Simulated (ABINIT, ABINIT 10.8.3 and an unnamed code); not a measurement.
# K2Te (Fm-3m): Bethe-Salpeter spectra with ABINIT

Aim: the absorption spectrum of K2Te (Fm-3m) with electron-hole interaction, and what each part of the kernel does.

Program: ABINIT 10.8.3 and the unnamed code. Level of theory: LDA and many-body steps on it, plane waves. Results are calculated unless marked as measured.

The database entry behind the starting cell differs from later determinations by our own check (0.1 to 0.3 % short, probably kX units), so it need not match the best structure at ambient conditions.

## Step 1: Starting point

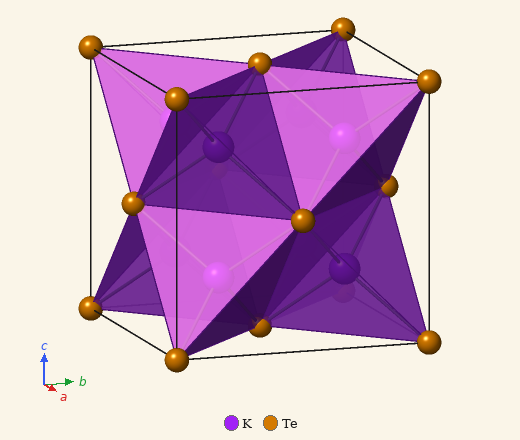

The starting structure, seen slightly off an axis (potassium purple, tellurium orange). This picture shows the conventional cell, with its axes. Some periodic images of atoms are drawn too.

The cell and positions come from the Crystallography Open Database and are kept as given unless a step says otherwise. Spin-orbit coupling is left out unless a step names it.

## Step 2: Empty states on the mesh, 2×2×2 mesh, 91 bands

This step: ABINIT 10.8.3; DFT, LDA, plane waves, norm-conserving pseudopotentials.

The sums over transitions need many empty states on a uniform mesh; this step solves for them.

The input, run.abi:

```
acell 3*1.0 Angstrom
rprim 
  0.000000000000 4.076000000000 4.076000000000
  4.076000000000 0.000000000000 4.076000000000
  4.076000000000 4.076000000000 0.000000000000
ntypat 2
znucl 19 52
natom 3
typat 1 1 2
xred 
  0.250000000000 0.250000000000 0.250000000000
  0.750000000000 0.750000000000 0.750000000000
  0.000000000000 0.000000000000 0.000000000000
pp_dirpath "pseudos"
pseudos "K.upf, Te.upf"
ecut 34
ngkpt 2 2 2
nshiftk 1
shiftk 0 0 0
kptopt 1
chksymbreak 0
iscf -2
irdden 1
istwfk *1
nband 91
nbdbuf 8
tolwfr 1e-09
nstep 60
prtvol 0
indata_prefix "in"
outdata_prefix "out"
tmpdata_prefix "tmp"
```

Started as:

```sh
> OMP_NUM_THREADS=1 mpirun -n 4 abinit run.abi > log
```

Numbers of over 12 decimals in the logs are rounded to 6 here.

Log:

```text
.Version 10.8.3 of ABINIT. v10.8.2 released Aug 2026.

 Symmetries : space group Fm -3 m (#225); Bravais cF (face-center cubic)
[... echo of the input left out ...]
== DATASET  1 ==================================================================
-   mpi_nproc: 4, omp_nthreads: 1 (-1 if OMP is not activated)
-    --> not optimal distribution: autoparal keyword recommended in input file <--

--- !DatasetInfo
iteration_state: {dtset: 1, }
dimensions: {natom: 3, nkpt: 3, mband: 91, nsppol: 1, nspinor: 1, nspden: 1, mpw: 8694, }
cutoff_energies: {ecut:  34.0, pawecutdg:  -1.0, }
[...]
1.04468    1.04468    1.04468    1.11165    1.11165    1.11165    1.12639    1.12639
   1.15578    1.20626    1.25310    1.25310    1.25310    1.29392    1.29392    1.29392
   1.31120    1.31120    1.40029
 prteigrs : prtvol=0 or 1, do not print more k-points.

== END DATASET(S) ==============================================================
================================================================================

 -outvars: echo values of variables after computation  --------
            nband          91
             nkpt           3
          spgroup         225
 [... the other variables as echoed above ...]

 Calculation completed.
```

Elapsed: 45 s, on 4 MPI ranks of Arm Neoverse N1, shared host; peak memory 0.37 GiB; 3 min of CPU time.

This step gave:

```
gap                                                           : 1.961 eV
k of the valence top                                          : 0.5, 0, 0
k of the conduction bottom                                    : 0, 0, 0
least direct gap                                              : 2.020 eV
k points computed                                             : 3
lowest point of the top converged band, above the valence top : 31.90 eV
```

On this mesh the gap is 1.961 eV.

The density comes from a self-consistent run that is not shown.

## Step 3: Screening, 2×2×2 mesh, 83 bands, screening to 98 eV

The RPA dielectric matrix is built and inverted for each q.

This step: RPA screening on LDA, plane waves, norm-conserving pseudopotentials.

Changes to run.abi since step 2:

```diff
@@ -21,10 +21,11 @@
 chksymbreak 0
-iscf -2
-irdden 1
 istwfk *1
-nband 91
-nbdbuf 8
-tolwfr 1e-09
-nstep 60
-prtvol 0
+occopt 1
+irdwfk 1
+optdriver 3
+nband 83
+ecuteps 3.6
+inclvkb 2
+awtr 1
+symchi 1
 indata_prefix "in"
```

Log:

```text
.Version 10.8.3 of ABINIT. v10.8.2 released Aug 2026.

 Symmetries : space group Fm -3 m (#225); Bravais cF (face-center cubic)
[... echo of the input left out ...]
== DATASET  1 ==================================================================
-   mpi_nproc: 4, omp_nthreads: 1 (-1 if OMP is not activated)

--- !DatasetInfo
iteration_state: {dtset: 1, }
dimensions: {natom: 3, nkpt: 3, mband: 83, nsppol: 1, nspinor: 1, nspden: 1, mpw: 8694, }
cutoff_energies: {ecut:  34.0, pawecutdg:  -1.0, }
[...]
--------------------------------------------------------------------------------
[... chi0 elements left out ...]
 For q-point:  0.000010 0.000020 0.000030
  dielectric constant =   5.1627
  dielectric constant without local fields =   6.3793

  Average fulfillment of the sum rule on Im[epsilon] for q-point    1 :     48.86  [%]
[... wings left out ...]
  q-point number  2        q = ( 0.500000, 0.000000, 0.000000) [r.l.u.]
--------------------------------------------------------------------------------
[... chi0 elements left out ...]
  Average fulfillment of the sum rule on Im[epsilon] for q-point    2 :     55.28  [%]

 [... 1 further q-points ...]
```

The job ended after 17 s (4 MPI ranks; peak memory 0.98 GiB; 69 s of CPU time).

Numbers from this step:

```
ε∞ with local fields, on this mesh, along the program's q direction : 5.163
the same without local fields                                       : 6.379
plasma frequency                                                    : 18.61 eV
plane waves in the screening matrix                                 : 307
```

Local fields lower ε∞ by 19 %. On a Γ-centred mesh this coarse the value itself is usually too large, while a short band sum pulls it down.

## Step 4: Self-energy, 2×2×2 mesh, 83 bands, screening to 98 eV

The self-energy is evaluated for the states that the input lists, and the levels follow from it, in one-shot runs by the linearised quasiparticle equation.

This step: G0W0 on LDA, plane waves, norm-conserving pseudopotentials.

Changes to run.abi since step 3:

```diff
@@ -24,8 +24,17 @@
 irdwfk 1
-optdriver 3
+optdriver 4
 nband 83
+gwcalctyp 0
+ecutsigx 34
+symsigma 1
+nkptgw 2
+kptgw 
+  0.5000000000 0.0000000000 0.0000000000
+  0.0000000000 0.0000000000 0.0000000000
+bdgw 
+  16 19
+  15 20
 ecuteps 3.6
-inclvkb 2
-awtr 1
-symchi 1
+irdscr 1
+ppmodel 1
 indata_prefix "in"
```

Log:

```text
.Version 10.8.3 of ABINIT. v10.8.2 released Aug 2026.

 Symmetries : space group Fm -3 m (#225); Bravais cF (face-center cubic)
[... echo of the input left out ...]
== DATASET  1 ==================================================================
-   mpi_nproc: 4, omp_nthreads: 1 (-1 if OMP is not activated)

--- !DatasetInfo
iteration_state: {dtset: 1, }
dimensions: {natom: 3, nkpt: 3, mband: 83, nsppol: 1, nspinor: 1, nspden: 1, mpw: 8694, }
cutoff_energies: {ecut:  34.0, pawecutdg:  -1.0, }
[...]
Band     E0 <VxcDFT>   SigX SigC(E0)      Z dSigC/dE  Sig(E)    E-E0       E
[...]
19   5.695  -8.387  -3.512  -2.943   0.816  -0.226  -6.811   1.576   7.272
       20   5.695  -8.387  -3.512  -2.943   0.816  -0.226  -6.811   1.576   7.272

== END DATASET(S) ==============================================================
================================================================================

 -outvars: echo values of variables after computation  --------
           etotal      0.0000000000E+00
            nband          83
             nkpt           3
          spgroup         225
 [... the other variables as echoed above ...]

 Calculation completed.
```

The job ended after 12 s (4 MPI ranks; peak memory 0.95 GiB).

This step gave:

* G0W0 gap on the points computed: 3.490 eV
* starting gap on the mesh: 1.961 eV
* k of the valence top: 0.5, 0, 0
* k of the conduction bottom: 0, 0, 0
* least direct G0W0 gap on the computed points: 3.531 eV

The gap on the mesh goes from 1.96 eV to 3.49 eV, a correction of +1.53 eV.

The gap opens by 1.529 eV; the next steps shift the empty bands rigidly by 1.529 eV.

## Step 5: Excitons

Optical absorption needs the electron-hole interaction, solved here in a basis of vertical transitions on the mesh.

This step: Bethe-Salpeter equation on LDA with a scissors shift, plane waves, norm-conserving pseudopotentials.

Changes to run.abi since step 4:

```diff
@@ -24,17 +24,17 @@
 irdwfk 1
-optdriver 4
-nband 83
-gwcalctyp 0
-ecutsigx 34
-symsigma 1
-nkptgw 2
-kptgw 
-  0.5000000000 0.0000000000 0.0000000000
-  0.0000000000 0.0000000000 0.0000000000
-bdgw 
-  16 19
-  15 20
+optdriver 99
+bs_calctype 1
+mbpt_sciss 1.529 eV
+bs_loband 15
+nband 26
+bs_exchange_term 1
+bs_coulomb_term 11
+bs_coupling 0
+bs_algorithm 1
+bs_freq_mesh 0 10 0.1 eV
+zcut 0.15 eV
 ecuteps 3.6
+ecutwfn 17
+inclvkb 2
 irdscr 1
-ppmodel 1
 indata_prefix "in"
```

Log:

```text
.Version 10.8.3 of ABINIT. v10.8.2 released Aug 2026.

 Symmetries : space group Fm -3 m (#225); Bravais cF (face-center cubic)
[... echo of the input left out ...]
== DATASET  1 ==================================================================
-   mpi_nproc: 4, omp_nthreads: 1 (-1 if OMP is not activated)

--- !DatasetInfo
iteration_state: {dtset: 1, }
dimensions: {natom: 3, nkpt: 3, mband: 26, nsppol: 1, nspinor: 1, nspden: 1, mpw: 3119, }
cutoff_energies: {ecut:  17.0, pawecutdg:  -1.0, }
electrons: {nelect:   3.40000000E+01, charge:   0.00000000E+00, occopt:   1.00000000E+00, tsmear:   1.00000000E-02, }

 Exciton: Calculation of dielectric properties by solving the Bethe-Salpeter equation
 in frequency domain and reciprocal space on a transitions basis set.
 Based on a program developed by L. Reining, V. Olevano, F. Sottile,
 S. Albrecht, and G. Onida. Incorporated in ABINIT by M. Giantomassi.

.Using double precision arithmetic ; gwpc =  8

[... cell and pseudopotentials left out ...]
--------------------------------------------------------------------------------

 ==== K-mesh for the wavefunctions ====
 Number of points in the irreducible wedge :     3
[... list of points left out ...]
 Together with 48 symmetry operations and time-reversal symmetry
 yields     8 points in the full Brillouin Zone.

 ==== Q-mesh for the screening function ====
 Number of points in the irreducible wedge :     3
[... list of points left out ...]
 Together with 48 symmetry operations and time-reversal symmetry
 yields     8 points in the full Brillouin Zone.

 vcoul_init : cutoff-mode = AUXILIARY_FUNCTION
 q-points for optical limit:   1
     1)      0.000010    0.000020    0.000030
 setmesh: FFT mesh size selected  =    30x   30x   30
          total number of points  =        27000

 ==== Fundamental parameters for the solution of the Bethe-Salpeter equation: ====
 Algorithm: Direct diagonalization.
 Dimension of the v, W matrices,  npweps  = 307
 Cutoff for the wavefunctions,    npwwfn  = 3119
 Number of k-points in the IBZ,   nkibz   = 3
 Highest empty band included,     nband   = 26
 === Spin UP ===
 Number of resonant transitions          216
 Lowest occupied state                   15
 Highest occupied state                  17
 Lowest unoccupied state                 18
 Highest unoccupied state                26
 Minimum frequency [eV]           Emin    =   0.00
 Maximum frequency [eV]           Emax    =  10.00
 Frequency step [eV]              dE      =   0.10
 Lorentzian broadening [eV]       eta     =   0.15
 RPA L0 with KS energies and KS wavefunctions
 Scissors operator energy [eV] =          1.53
 Local fields effects (v term) included
 Excitonic effects (W term) included
 Full W_GG' included
 W is read from an external SCR file
 Resonant-only calculation (Hermitian case)

 Calculating epsilon_Macro(q-->0,w), along the following directions:
 q = (  1.415541  0.000000  0.000000) [r.l.u.]
 q = (  0.000000  1.415541  0.000000) [r.l.u.]
 q = (  0.000000  0.000000  1.415541) [r.l.u.]
 q = (  0.000000  1.225895  1.225895) [r.l.u.]
 q = (  1.225895  0.000000  1.225895) [r.l.u.]
 q = (  1.225895  1.225895  0.000000) [r.l.u.]
 Number of electrons calculated from density =   33.8849; Expected =   34.0000
 average of density, n =  0.037075
 r_s =    1.8604
 omega_plasma =   18.5735 [eV]

. Writing resonant excitonic Hamiltonian on file out_BSR; file size=   0.00 [Gb].
 Direct diagonalization of the resonant excitonic Hamiltonian, Matrix size= 216
. Using LAPACK sequential version.
 Excitonic eigenvalues in eV up to n=   32
   2.87849   2.88203   2.88204   3.81861   3.89249   3.89250   3.94530   3.94531
   3.97942   4.57863   4.57890   4.58907   4.61715   4.65530   4.65540   4.68995
   4.71370   4.78083   4.81692   4.81699   5.07744   5.07794   5.08256   5.12003
   5.12035   5.12041   5.24807   5.25917   5.31573   5.31592   5.32200   5.39389

 First excitonic eigenvalue=    2.88 [eV]
 Last  excitonic eigenvalue=    9.16 [eV]

 GW  direct gap       3.55  0.00 [eV]
 EXC direct gap       2.88  0.00 [eV]
 EXC binding energy   0.67  0.00 [eV]

 Excitonic eigenvalues up to the GW energy gap [eV]
  1 (  2.88  0.00)
  2 (  2.88  0.00)
  3 (  2.88  0.00)

 Macroscopic dielectric function:
 omega [eV] <KS_RPA_nlf>  <GW_RPA_nlf>  <BSE>
   0.0000   5.9049   0.0000   4.2911   0.0000   4.9341   0.0000
   0.1000   5.9114   0.0197   4.2927   0.0046   4.9371   0.0090
   0.2000   5.9308   0.0399   4.2973   0.0093   4.9461   0.0182
   0.3000   5.9638   0.0610   4.3050   0.0140   4.9611   0.0275
   0.4000   6.0110   0.0837   4.3158   0.0188   4.9825   0.0372
   0.5000   6.0736   0.1087   4.3299   0.0238   5.0104   0.0474
   0.6000   6.1534   0.1367   4.3474   0.0289   5.0452   0.0583
   0.7000   6.2525   0.1690   4.3683   0.0343   5.0874   0.0699
   0.8000   6.3740   0.2071   4.3928   0.0399   5.1376   0.0825
   0.9000   6.5221   0.2532   4.4212   0.0459   5.1965   0.0964

 Writing KS-RPA macroscopic dielectric function without local fields to file: out_RPA_NLF_MDF
 Writing GW-RPA macroscopic dielectric function without local fields to file: out_GW_NLF_MDF
 Writing EXC Macroscopic dielectric function to file: out_EXC_MDF

== END DATASET(S) ==============================================================
================================================================================

 -outvars: echo values of variables after computation  --------
           etotal      0.0000000000E+00
            nband          26
             nkpt           3
          spgroup         225
 [... the other variables as echoed above ...]

 Calculation completed.
```

Elapsed: 11 s, on 4 MPI ranks; peak memory 0.43 GiB.

This step gave:

```
direct gap of the transition levels                            : 3.549 eV
transitions in the window                                      : 216
first strong exciton (over a fiftieth of the strongest listed) : 2.878 eV
lowest state                                                   : 2.878 eV
binding of the lowest state below the direct gap               : 0.6700 eV
Coulomb term of one mesh cell                                  : 0.7712 eV
```

The binding is 0.87 times the screened Coulomb term of one mesh cell (0.77 eV), so it is not shown settled.

The lowest state lies at 2.878 eV, 0.670 eV under the direct gap.

Lines within 3 meV are set at the lowest of them, and the highest group, which the list may cut short, is left out; lines within 3 meV are set at the lowest of them, and the highest group, which the list may cut short, is left out. Exciton lines, with heights relative to the strongest:

```tsv
position (eV)	lines merged	oscillator strength, relative
2.878	1	52
2.882	2	100
3.819	1	0.0
3.893	2	3.8
3.945	2	9.4
3.979	1	6.3
4.579	2	15
4.589	1	0.0
4.617	1	20
```

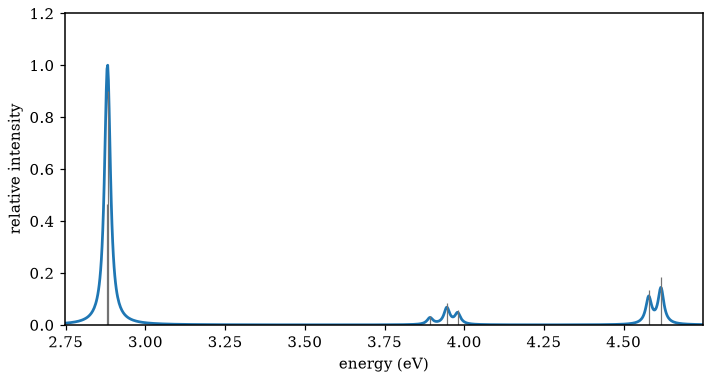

The exciton spectrum, broadened with Lorentzians of width 0.022 eV; bars mark the lines.

The ε₂ has structure finer than the step of the table below, so its rows give means over 0.5 eV, whole bins alone (the curve runs from 0 to 10 eV). Peaks (eV: height): BSE 2.90: 18.2, 4.80: 8.95, 5.60: 5.63, 7.50: 5.35; no electron-hole interaction 3.50: 12.4, 5.30: 15.0, 6.40: 7.04, 8.10: 6.13; Kohn-Sham, no shift 2.00: 13.4, 3.80: 15.2, 4.90: 6.83, 6.60: 5.90.

Mean over the three Cartesian directions of q; broadening 0.15 eV; transition window only. Limits: finite bands, cutoff and mesh; exchange with frozen shells missing; no spin-orbit coupling; coarse k mesh; exciton not shown settled in the k mesh. ε₂ against photon energy; means over each step:

```tsv
photon energy (eV)	BSE	no electron-hole interaction	Kohn-Sham, no shift
0.5	0.0482	0.0240	0.113
1.0	0.114	0.0529	0.332
1.5	0.241	0.0948	1.43
2.0	0.615	0.171	8.31
2.5	3.77	0.358	2.20
3.0	10.3	1.30	2.92
3.5	1.81	8.23	5.50
4.0	2.42	2.42	9.89
4.5	5.05	2.90	4.26
5.0	6.93	4.93	4.18
5.5	4.41	10.2	1.30
6.0	1.99	4.39	1.17
6.5	0.781	4.38	4.44
7.0	1.25	1.33	3.12
7.5	4.47	1.13	1.24
8.0	2.40	4.34	1.46
8.5	2.29	3.22	0.424
9.0	2.81	1.31	0.134
9.5	0.725	1.46	0.0788
```

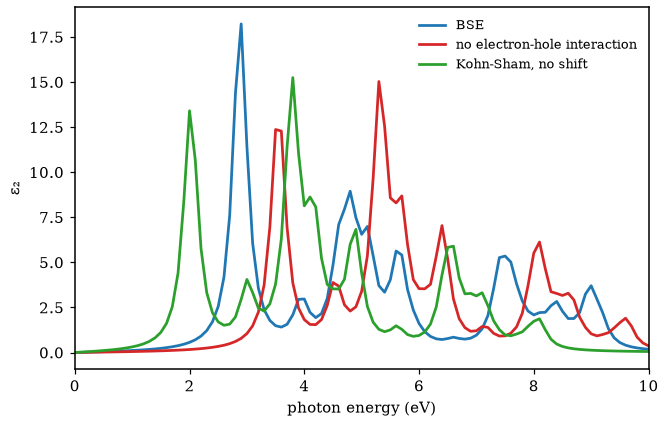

ε₂ against photon energy.

## Step 6: Triplet (no exchange term)

Changes to run.abi since step 5:

```diff
@@ -28,4 +28,4 @@
 bs_loband 15
-nband 26
-bs_exchange_term 1
+nband 21
+bs_exchange_term 0
 bs_coulomb_term 11
@@ -33,3 +33,3 @@
 bs_algorithm 1
-bs_freq_mesh 0 10 0.1 eV
+bs_freq_mesh 0 8 0.05 eV
 zcut 0.15 eV
```

Log:

```text
.Version 10.8.3 of ABINIT. v10.8.2 released Aug 2026.

 Symmetries : space group Fm -3 m (#225); Bravais cF (face-center cubic)
[... echo of the input left out ...]
== DATASET  1 ==================================================================
-   mpi_nproc: 4, omp_nthreads: 1 (-1 if OMP is not activated)

--- !DatasetInfo
iteration_state: {dtset: 1, }
dimensions: {natom: 3, nkpt: 3, mband: 21, nsppol: 1, nspinor: 1, nspden: 1, mpw: 3119, }
cutoff_energies: {ecut:  17.0, pawecutdg:  -1.0, }
electrons: {nelect:   3.40000000E+01, charge:   0.00000000E+00, occopt:   1.00000000E+00, tsmear:   1.00000000E-02, }

 Exciton: Calculation of dielectric properties by solving the Bethe-Salpeter equation
 in frequency domain and reciprocal space on a transitions basis set.
 Based on a program developed by L. Reining, V. Olevano, F. Sottile,
 S. Albrecht, and G. Onida. Incorporated in ABINIT by M. Giantomassi.

.Using double precision arithmetic ; gwpc =  8

[... cell and pseudopotentials left out ...]
--------------------------------------------------------------------------------

 ==== K-mesh for the wavefunctions ====
 Number of points in the irreducible wedge :     3
[... list of points left out ...]
 Together with 48 symmetry operations and time-reversal symmetry
 yields     8 points in the full Brillouin Zone.

 ==== Q-mesh for the screening function ====
 Number of points in the irreducible wedge :     3
[... list of points left out ...]
 Together with 48 symmetry operations and time-reversal symmetry
 yields     8 points in the full Brillouin Zone.

 vcoul_init : cutoff-mode = AUXILIARY_FUNCTION
 q-points for optical limit:   1
     1)      0.000010    0.000020    0.000030
 setmesh: FFT mesh size selected  =    30x   30x   30
[...]
q = (  1.225895  1.225895  0.000000) [r.l.u.]
 Number of electrons calculated from density =   33.8849; Expected =   34.0000
 average of density, n =  0.037075
 r_s =    1.8604
 omega_plasma =   18.5735 [eV]

. Writing resonant excitonic Hamiltonian on file out_BSR; file size=   0.00 [Gb].
 Direct diagonalization of the resonant excitonic Hamiltonian, Matrix size= 96
. Using LAPACK sequential version.
 Excitonic eigenvalues in eV up to n=   32
   2.80164   2.80778   2.80795   3.79062   3.80459   3.80512   3.87275   3.91045
   3.91047   4.49898   4.50610   4.51480   4.56286   4.58005   4.58163   4.62647
   4.63126   4.69601   4.71618   4.73516   4.96739   4.99875   5.00051   5.06023
   5.06213   5.11222   5.22336   5.23419   5.31337   5.32380   5.34242   5.35366

 First excitonic eigenvalue=    2.80 [eV]
 Last  excitonic eigenvalue=    7.92 [eV]

 GW  direct gap       3.55  0.00 [eV]
 EXC direct gap       2.80  0.00 [eV]
 EXC binding energy   0.75  0.00 [eV]

 Excitonic eigenvalues up to the GW energy gap [eV]
  1 (  2.80  0.00)
  2 (  2.81  0.00)
  3 (  2.81  0.00)

 Macroscopic dielectric function:
 omega [eV] <KS_RPA_nlf>  <GW_RPA_nlf>  <BSE>
   0.0000   5.3966   0.0000   3.8747   0.0000   4.8839   0.0000
   0.0500   5.3982   0.0097   3.8751   0.0022   4.8848   0.0055
   0.1000   5.4030   0.0194   3.8762   0.0044   4.8876   0.0110
[...]
0.4000   5.5010   0.0824   3.8985   0.0181   4.9431   0.0456
   0.4500   5.5298   0.0944   3.9049   0.0205   4.9591   0.0518

 Writing KS-RPA macroscopic dielectric function without local fields to file: out_RPA_NLF_MDF
 Writing GW-RPA macroscopic dielectric function without local fields to file: out_GW_NLF_MDF
 Writing EXC Macroscopic dielectric function to file: out_EXC_MDF

== END DATASET(S) ==============================================================
================================================================================

 -outvars: echo values of variables after computation  --------
           etotal      0.0000000000E+00
            nband          21
             nkpt           3
          spgroup         225
 [... the other variables as echoed above ...]

 Calculation completed.
```

Run time: 5.8 s. Hardware: 4 MPI ranks; peak memory 0.22 GiB; 23 s of CPU time.

The lowest triplet lies at 2.802 eV; without spin-orbit coupling triplets are dark, so no spectrum is read.

(Continued in part 2 of 3.)

[Paths, hosts, dates, memory and timing lines, banners, echoed tables and standing remarks are left out of the program output.]

[Logs are printed without paths, hosts, clocks, repeated set-up lines and the standing remarks that a program may print on its own settings, such as how far it seeks lower states.]

[Runs of the session that timed out or met a known fault of the program may be left out.]

[Hosts, paths, dates, database ids (printed as entryN), source tags and the programs' standing remarks are cut or masked in the printed files.]

[G0W0 gaps are taken among the corrected bands and points alone; a level outside them can change the order at an edge.]

[Where the unnamed code stands beside ABINIT at settings called matched, ABINIT's density can come from a denser mesh and the files from another edition; pairs whose starting gaps differed by over 0.03 eV were left out, so agreement reads better than it is.]
